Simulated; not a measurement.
**BS+ (triplet): correlated methods under varied settings at distance B1–S2 = 1.703 Å**

Aim: run BS+ (triplet) at one geometry under a spread of methods and options, and see what each costs and gives.

Computed with an electronic-structure code, Gaussian basis. Level: the settings change from run to run.

13 further runs of the same task are left out: 1 for a mislabelled method, 10 that didn't finish, 2 set aside as unsound or not needed.

## Step 1: The geometry

The geometry derives from a PBE0/def2-TZVP stationary point (not a proven minimum). One bond is set to the value named and the two fragments are kept rigid.

2 atoms, charge 1, spin multiplicity 3.

Atoms are counted from 1 here; the program's logs count them from 0.

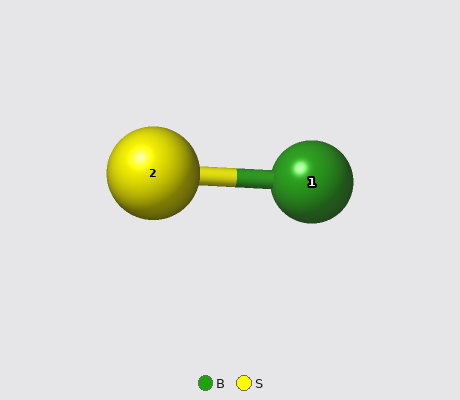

The structure; boron green, sulfur yellow; atoms are numbered from 1 in the order of the file.

## Step 2: CCSD(T) on ROHF/def2-SVP

in.yaml

```yaml
crystal:
  periodic: [false, false, false]
  atoms:
    - {symbol: B, position_ang: [0.000000, 0.000000, 0.000000]}
    - {symbol: S, position_ang: [0.000000, 0.000000, 1.703300]}
basis:
  gaussian: {orbitals: def2-SVP}
total_charge: 1
magnetization: {spin_polarized: false, initial_magnetization: 2}
correlation: {method: ccsd_t, electrons: outside_noble_gas}
accuracy: high
```

Started as:

```sh
$ dft run in.yaml --threads 1 --pin off --events-out ev --progress --plain --max-ram 2393MiB
```

Output, cut to the lines that bear on the results:

```text
Functional definition: HF
  name "HF"
  cite "Fock, Z. Phys. 61, 126 (1930) doi:10.1007/BF01340294"
  parent pbe
[...]
575 factors; integrals over basis functions are off by at most 3.6e-9 eV
[...]
mean field -11473.78947274 eV, -421.6539859093 hartree, gradient 2.7e-8 eV, S^2 2.000000; 5 other end points of the search recorded, 0 dependent functions left out
determinant -11473.78947274 eV, -421.6539859093 hartree, with singles and doubles -11478.35419476 eV, -421.8217363495 hartree
determinant -11470.86444205 eV, -421.5464930143 hartree, with singles and doubles -11475.74476121 eV, -421.7258414352 hartree
6 core orbitals not correlated: weight in the atoms' cores, before any rotation towards them, 1.000 or more for the frozen orbitals, at most 0.000 for the correlated occupied ones
reference -11473.78947274 eV, -421.6539859093 hartree; 5, 3 occupied and 21, 23 virtual orbitals, 575 factors
second order -3.82581428 eV of doubles, -0.06460167 eV of singles
cycle   1  -4.56548606 eV  change   -7.6e-4 eV  update   1.2e-3
[...]
cycle  20  -4.56650307 eV  change   5.9e-10 eV  update  7.8e-10
perturbative correction -0.20224110 eV, -0.0074322232 hartree
Total energy: -11478.55821691 eV, -421.8292340251 hartree
```

Wall time 1.5 s (1 thread of Arm Neoverse V1, shared host).

From the report: correlation -4.7687 eV; T1 0.031; largest double amplitude 0.08.

## Step 3: CCSDT on UHF/6-31G

in.yaml

```yaml
crystal:
  periodic: [false, false, false]
  atoms:
    - {symbol: B, position_ang: [0.000000, 0.000000, 0.000000]}
    - {symbol: S, position_ang: [0.000000, 0.000000, 1.703300]}
basis:
  gaussian: {orbitals: 6-31G}
total_charge: 1
magnetization: {spin_polarized: true, initial_magnetization: 2}
correlation: {method: ccsdt, electrons: outside_noble_gas}
scf: {lower_state_search: off}
```

Launched as before.

Output, cut to the lines that bear on the results:

```text
Functional definition: HF
  name "HF"
  cite "Fock, Z. Phys. 61, 126 (1930) doi:10.1007/BF01340294"
  parent pbe
[...]
445 factors; integrals over basis functions are off by at most 5.2e-8 eV
[...]
mean field -11476.13873125 eV, -421.7403195673 hartree, gradient 2.2e-6 eV, S^2 2.008819; 0 other end points of the search recorded, 0 dependent functions left out
6 core orbitals not correlated: weight in the atoms' cores, before any rotation towards them, 1.000 or more for the frozen orbitals, at most 0.000 for the correlated occupied ones
reference -11476.13873125 eV, -421.7403195673 hartree; 5, 3 occupied and 11, 13 virtual orbitals, 445 factors
second order -1.81498153 eV of doubles, -0.00000000 eV of singles
cycle   1  -2.00266048 eV  change   -1.9e-1 eV  update   1.0e-1
[...]
cycle  20  -2.43576693 eV  change   -5.2e-7 eV  update   3.3e-7
Total energy: -11478.57449818 eV, -421.8298323509 hartree
Checks for a lower state left out: stability, starts, cluster_reference, orbital_swaps, neighbouring_geometries, increment
```

Wall time 1.1 s (1 thread of Arm Neoverse V1, shared host).

From the report: ⟨S²⟩ of the determinant 2.009 (pure triplet: 2.00); correlation -2.4358 eV; T1 0.033; largest double amplitude 0.10.

## Step 4: CASCI(16,9)/STO-3G

in.yaml

```yaml
crystal:
  periodic: [false, false, false]
  atoms:
    - {symbol: B, position_ang: [0.000000, 0.000000, 0.000000]}
    - {symbol: S, position_ang: [0.000000, 0.000000, 1.703300]}
basis:
  gaussian: {orbitals: STO-3G}
total_charge: 1
magnetization: {spin_polarized: false, initial_magnetization: 2}
correlation: {active_space: {window: {electrons: 16, orbitals: 9}, fixed_orbitals: true}}
accuracy: high
```

The command is unchanged.

Output:

```text
Functional definition: HF
  name "HF"
  cite "Fock, Z. Phys. 61, 126 (1930) doi:10.1007/BF01340294"
  parent pbe
  exchange = exact_x
  correlation = 0
224 factors; integrals over basis functions are off by at most 1.0e-8 eV
mean field evaluation 1: about -11350.8488 eV, gradient 1.5e1 eV
mean field evaluation 2: about -11350.8602 eV, gradient 1.5e1 eV
mean field evaluation 4: about -11352.5735 eV, gradient 2.5e0 eV
mean field evaluation 8: about -11352.6746 eV, gradient 3.1e-4 eV
mean field evaluation 16: about -11352.6732 eV, gradient 2.1e-4 eV
mean field evaluation 32: about -11349.9547 eV, gradient 5.4e-9 eV
mean field -11352.67298083 eV, -417.2030369275 hartree, gradient 7.8e-8 eV, S^2 2.000000; 5 other end points of the search recorded, 0 dependent functions left out
reference -11352.67298083 eV, -417.2030369275 hartree; 11, 9 occupied and 3, 5 virtual orbitals, 224 factors
state -11352.67325814 eV, -417.2030471183 hartree
Total energy: -11352.67325814 eV, -417.2030471183 hartree
```

It took 0.12 s on 1 thread of Arm Neoverse V1, shared host.

From the report: 20 determinants; active occupations 2.00, 2.00, 2.00, 2.00, 2.00, 2.00, 2.00, 1.00, 1.00.

## Step 5: BCCD on ROHF/6-31++G**

in.yaml

```yaml
crystal:
  periodic: [false, false, false]
  atoms:
    - {symbol: B, position_ang: [0.000000, 0.000000, 0.000000]}
    - {symbol: S, position_ang: [0.000000, 0.000000, 1.703300]}
basis:
  gaussian: {orbitals: "6-31++G**"}
total_charge: 1
magnetization: {spin_polarized: false, initial_magnetization: 2}
correlation: {method: bccd, electrons: outside_noble_gas}
```

The command is unchanged.

Output, cut to the lines that bear on the results:

```text
Functional definition: HF
  name "HF"
  cite "Fock, Z. Phys. 61, 126 (1930) doi:10.1007/BF01340294"
  parent pbe
[...]
359 factors; integrals over basis functions are off by at most 7.6e-4 eV
[...]
mean field -11477.29373862 eV, -421.7827653053 hartree, gradient 3.2e-6 eV, S^2 2.000000; 5 other end points of the search recorded, 0 dependent functions left out
[...]
determinant -11477.29373862 eV, -421.7827653053 hartree, with singles and doubles -11481.80372763 eV, -421.9485043443 hartree
determinant -11474.57568080 eV, -421.6828785225 hartree, with singles and doubles -11479.44348898 eV, -421.8617671738 hartree
6 core orbitals not correlated: weight in the atoms' cores, before any rotation towards them, 1.000 or more for the frozen orbitals, at most 0.000 for the correlated occupied ones
reference -11477.29373862 eV, -421.7827653053 hartree; 5, 3 occupied and 31, 33 virtual orbitals, 359 factors
second order -3.77290734 eV of doubles, -0.06585486 eV of singles
cycle   1  -4.49178409 eV  change   -6.3e-2 eV  update   2.1e-2
[...]
cycle  10  -4.49825105 eV  change   -2.9e-6 eV  update   8.4e-6
Total energy: -11481.79198967 eV, -421.9480729824 hartree
```

Run time: 1.4 s. Hardware: 1 thread of Arm Neoverse V1, shared host.

From the report: correlation -4.4983 eV; largest double amplitude 0.08.

## Step 6: HF/aug-cc-pVDZ

in.yaml

```yaml
crystal:
  periodic: [false, false, false]
  atoms:
    - {symbol: B, position_ang: [0.000000, 0.000000, 0.000000]}
    - {symbol: S, position_ang: [0.000000, 0.000000, 1.703300]}
basis:
  gaussian: {orbitals: aug-cc-pVDZ}
total_charge: 1
magnetization: {spin_polarized: false, initial_magnetization: 2}
hamiltonian: {xc: hf}
scf: {lower_state_search: off}
output: {forces: true, orbitals: {seedname: orbitals}}
```

Launched as before.

Output, cut to the lines that bear on the results:

```text
Functional definition: HF
  name "HF"
  cite "Fock, Z. Phys. 61, 126 (1930) doi:10.1007/BF01340294"
  parent pbe
[...]
510 factors; integrals over basis functions are off by at most 9.4e-4 eV
[...]
mean field -11477.99895245 eV, -421.8086814356 hartree, gradient 1.2e-6 eV, S^2 2.000000; 0 other end points of the search recorded, 0 dependent functions left out
[...]
reference -11477.99895245 eV, -421.8086814356 hartree; 11, 9 occupied and 39, 41 virtual orbitals, 510 factors
Total energy: -11477.99895245 eV, -421.8086814356 hartree
Atom 0 at     0.000000     0.000000     0.000000 Å, force     0.000000     0.000000    -0.165842 eV/Å
Atom 1 at     0.000000     0.000000     1.703300 Å, force     0.000000     0.000000     0.165842 eV/Å
Dipole moment:    -0.000000     0.000000    -0.606792 e Å
Checks for a lower state left out: stability, starts, cluster_reference, orbital_swaps, neighbouring_geometries, increment
```

Wall time 0.42 s (1 thread of Arm Neoverse V1, shared host).

## Step 7: NEVPT4(SD)(6,7)/6-31G*

in.yaml

```yaml
crystal:
  periodic: [false, false, false]
  atoms:
    - {symbol: B, position_ang: [0.000000, 0.000000, 0.000000]}
    - {symbol: S, position_ang: [0.000000, 0.000000, 1.703300]}
basis:
  gaussian: {orbitals: "6-31G*"}
total_charge: 1
magnetization: {spin_polarized: false, initial_magnetization: 2}
correlation: {method: fic_nevpt4_sd, electrons: valence, active_space: {window: {electrons: 6, orbitals: 7}, states: [{multiplicity: 3, weights: [1, 1, 0.5]}, {multiplicity: 5, weights: [1]}]}}
accuracy: high
scf: {lower_state_search: off}
```

Launched as before.

Output, cut to the lines that bear on the results:

```text
Functional definition: HF
  name "HF"
  cite "Fock, Z. Phys. 61, 126 (1930) doi:10.1007/BF01340294"
  parent pbe
[...]
573 factors; integrals over basis functions are off by at most 3.8e-9 eV
[...]
mean field -11477.27638953 eV, -421.7821277379 hartree, gradient 2.7e-8 eV, S^2 2.000000; 0 other end points of the search recorded, 0 dependent functions left out
reference -11477.27638953 eV, -421.7821277379 hartree; 11, 9 occupied and 23, 25 virtual orbitals, 573 factors
state -11478.72571510 eV, -421.8353894703 hartree
state -11478.69231367 eV, -421.8341619903 hartree
state -11475.77215577 eV, -421.7268481669 hartree
state -11478.72571510 eV, -421.8353894703 hartree; corrected -11481.96544334 eV, -421.9544472871 hartree
state -11478.69231367 eV, -421.8341619903 hartree; corrected -11481.96231034 eV, -421.9543321514 hartree
state -11475.77215577 eV, -421.7268481669 hartree; corrected -11479.44609506 eV, -421.8618629454 hartree
state -11474.79621332 eV, -421.6909829431 hartree
state -11474.79621332 eV, -421.6909829431 hartree; corrected -11478.03060010 eV, -421.8098444651 hartree
Total energy: -11480.48040038 eV, -421.8998729647 hartree
Checks for a lower state left out: stability, starts, cluster_reference, orbital_swaps, neighbouring_geometries, increment
```

Wall time 3.4 s (1 thread of Arm Neoverse V1, shared host).

From the report: 304 determinants; active occupations (of the averaged states) 1.96, 1.26, 1.26, 1.11, 0.33, 0.05, 0.03.

## Step 8: CCSDT(Q) on UHF/STO-3G

in.yaml

```yaml
crystal:
  periodic: [false, false, false]
  atoms:
    - {symbol: B, position_ang: [0.000000, 0.000000, 0.000000]}
    - {symbol: S, position_ang: [0.000000, 0.000000, 1.703300]}
basis:
  gaussian: {orbitals: STO-3G}
total_charge: 1
magnetization: {spin_polarized: true, initial_magnetization: 2}
hamiltonian: {pseudopotentials: {relativity: none}}
correlation: {method: ccsdt_q, electrons: outside_noble_gas}
output: {forces: true}
```

Same command.

Output, cut to the lines that bear on the results:

```text
Functional definition: HF
  name "HF"
  cite "Fock, Z. Phys. 61, 126 (1930) doi:10.1007/BF01340294"
  parent pbe
[...]
220 factors; integrals over basis functions are off by at most 2.8e-8 eV
[...]
mean field -11352.71605799 eV, -417.2046199837 hartree, gradient 1.7e-6 eV, S^2 2.014428; 4 other end points of the search recorded, 0 dependent functions left out
determinant -11352.71605799 eV, -417.2046199837 hartree, with singles and doubles -11354.59822271 eV, -417.2737882616 hartree
determinant -11350.01178136 eV, -417.1052396509 hartree, with singles and doubles -11351.90583695 eV, -417.1748449097 hartree
6 core orbitals not correlated: weight in the atoms' cores, before any rotation towards them, 1.000 or more for the frozen orbitals, at most 0.000 for the correlated occupied ones
reference -11352.71605799 eV, -417.2046199837 hartree; 5, 3 occupied and 3, 5 virtual orbitals, 220 factors
second order -1.42301814 eV of doubles, -0.00000000 eV of singles
cycle   1  -1.55950922 eV  change   -1.4e-1 eV  update   1.1e-1
[...]
cycle  20  -2.07413758 eV  change    1.5e-7 eV  update   3.6e-7
perturbative correction 0.00520508 eV, 0.0001912832 hartree
[...]
Total energy: -11354.78499048 eV, -417.2806518506 hartree
Atom 0 at     0.000000     0.000000     0.000000 Å, force    -0.000000     0.000000    -1.032963 eV/Å
Atom 1 at     0.000000     0.000000     1.703300 Å, force     0.000000    -0.000000     1.032963 eV/Å
Dipole moment:     0.000000    -0.000000    -0.419176 e Å
```

Run time: 4.5 s. Hardware: 1 thread of Arm Neoverse V1, shared host.

From the report: ⟨S²⟩ of the determinant 2.014 (pure triplet: 2.00); correlation -2.0689 eV; T1 0.037; largest double amplitude 0.13.

## Step 9: CCSDTQ/STO-3G

in.yaml

```yaml
crystal:
  periodic: [false, false, false]
  atoms:
    - {symbol: B, position_ang: [0.000000, 0.000000, 0.000000]}
    - {symbol: S, position_ang: [0.000000, 0.000000, 1.703300]}
basis:
  gaussian: {orbitals: STO-3G}
total_charge: 1
magnetization: {spin_polarized: true, initial_magnetization: 2}
hamiltonian: {xc: {name: r2SCAN}}
correlation: {method: ccsdtq, electrons: outside_noble_gas}
```

The command is unchanged.

Output, cut to the lines that bear on the results:

```text
Functional definition: r2SCAN
  name "r2SCAN"
  cite "Furness, Kaplan, Ning, Perdew & Sun, J. Phys. Chem. Lett. 11, 8208 (2020) doi:10.1021/acs.jpclett.0c02405"
  cite "Furness, Kaplan, Ning, Perdew & Sun, J. Phys. Chem. Lett. 11, 9248 (2020) doi:10.1021/acs.jpclett.0c03077"
  parent r2scan
[...]
220 factors; integrals over basis functions are off by at most 2.8e-8 eV
[...]
mean field -11371.10549620 eV, -417.8804193733 hartree, gradient 4.7e-6 eV, S^2 2.010145; 2 other end points of the search recorded, 0 dependent functions left out
6 core orbitals not correlated: weight in the atoms' cores, before any rotation towards them, 1.000 or more for the frozen orbitals, at most 0.000 for the correlated occupied ones
reference -11352.49166227 eV, -417.1963735933 hartree; 5, 3 occupied and 3, 5 virtual orbitals, 220 factors
second order -1.74497254 eV of doubles, -0.16026399 eV of singles
cycle   1  -1.75990753 eV  change    1.2e-1 eV  update   1.2e-1
[...]
cycle  22  -2.25708032 eV  change    3.3e-8 eV  update   3.6e-7
Total energy: -11354.74874259 eV, -417.2793197651 hartree
```

It took 13 s on 1 thread of Arm Neoverse V1, shared host.

From the report: ⟨S²⟩ of the determinant 2.010 (pure triplet: 2.00); correlation -2.2571 eV; T1 0.012; largest double amplitude 0.13. The orbitals are Kohn-Sham ones, so correlation energy and T1 don't compare with those on Hartree-Fock orbitals.

## Step 10: CCSD on ROHF/cc-pVTZ

in.yaml

```yaml
crystal:
  periodic: [false, false, false]
  atoms:
    - {symbol: B, position_ang: [0.000000, 0.000000, 0.000000]}
    - {symbol: S, position_ang: [0.000000, 0.000000, 1.703300]}
basis:
  gaussian: {orbitals: cc-pVTZ, point_charges: [{charge: 1.00, position_ang: [3.612, -0.937, -0.912]}]}
total_charge: 1
magnetization: {spin_polarized: false, initial_magnetization: 2}
correlation: {method: ccsd, electrons: outside_noble_gas}
scf: {lower_state_search: light}
output: {forces: true}
```

Same command.

Output, cut to the lines that bear on the results:

```text
Functional definition: HF
  name "HF"
  cite "Fock, Z. Phys. 61, 126 (1930) doi:10.1007/BF01340294"
  parent pbe
[...]
377 factors; integrals over basis functions are off by at most 1.4e-3 eV
[...]
mean field -11475.05404528 eV, -421.7004580930 hartree, gradient 3.0e-6 eV, S^2 2.000000; 6 other end points of the search recorded, 0 dependent functions left out
[...]
determinant -11475.05404528 eV, -421.7004580930 hartree, with singles and doubles -11480.83632973 eV, -421.9129531273 hartree
determinant -11474.94643543 eV, -421.6965035042 hartree, with singles and doubles -11480.73127666 eV, -421.9090924980 hartree
determinant -11475.05404528 eV, -421.7004580930 hartree, with singles and doubles -11480.80464104 eV, -421.9117885892 hartree
determinant -11474.94643543 eV, -421.6965035042 hartree, with singles and doubles -11480.69981844 eV, -421.9079364298 hartree
6 core orbitals not correlated: weight in the atoms' cores, before any rotation towards them, 1.000 or more for the frozen orbitals, at most 0.000 for the correlated occupied ones
reference -11475.05404528 eV, -421.7004580930 hartree; 5, 3 occupied and 53, 55 virtual orbitals, 377 factors
second order -4.96453075 eV of doubles, -0.08258248 eV of singles
cycle   1  -5.75059575 eV  change    6.9e-9 eV  update   3.7e-6
[...]
cycle   9  -5.75059822 eV  change   -4.0e-8 eV  update   3.7e-8
[...]
Total energy: -11480.80464350 eV, -421.9117886797 hartree
Atom 0 at     0.000000     0.000000     0.000000 Å, force    -0.455935     0.118275    -0.075265 eV/Å
Atom 1 at     0.000000     0.000000     1.703300 Å, force    -0.181704     0.047136     0.321949 eV/Å
Dipole moment:    -0.150146     0.038950    -0.356413 e Å
```

It took 9 s on 1 thread of Arm Neoverse V1, shared host.

From the report: correlation -5.7506 eV; T1 0.030; largest double amplitude 0.08.

## Step 11: All runs side by side

```csv
level,correlated,functions,energy (eV),time
CCSD(T) on ROHF/def2-SVP,outside noble gas,32,-11478.5582,1.5 s
CCSDT on UHF/6-31G,outside noble gas,22,-11478.5745,1.1 s
"CASCI(16,9)/STO-3G",,14,-11352.6733,0.12 s
BCCD on ROHF/6-31++G**,outside noble gas,42,-11481.7920,1.4 s
HF/aug-cc-pVDZ,,50,-11477.9990,0.42 s
"NEVPT4(SD)(6,7)/6-31G* (mean of several states)",valence,34,-11480.4804,3.4 s
CCSDT(Q) on UHF/STO-3G,outside noble gas,14,-11354.7850,4.5 s
CCSDTQ/STO-3G (on r2SCAN orbitals),outside noble gas,14,-11354.7487,13 s
CCSD on ROHF/cc-pVTZ (beside a point charge),outside noble gas,64,-11480.8046,9 s
```

## Step 12: What came out

| quantity | value |
| --- | --- |
| runs | 9 |
| quickest | CASCI(16,9)/STO-3G, 0.12 s |
| slowest | CCSDTQ/STO-3G (on r2SCAN orbitals), 13 s |

In words: Total energies in different bases, with other cores or another treatment of relativity can't be set against each other. CCSDTQ/STO-3G (on r2SCAN orbitals) took 104 times as long as CASCI(16,9)/STO-3G; the jobs differ in more than the method.
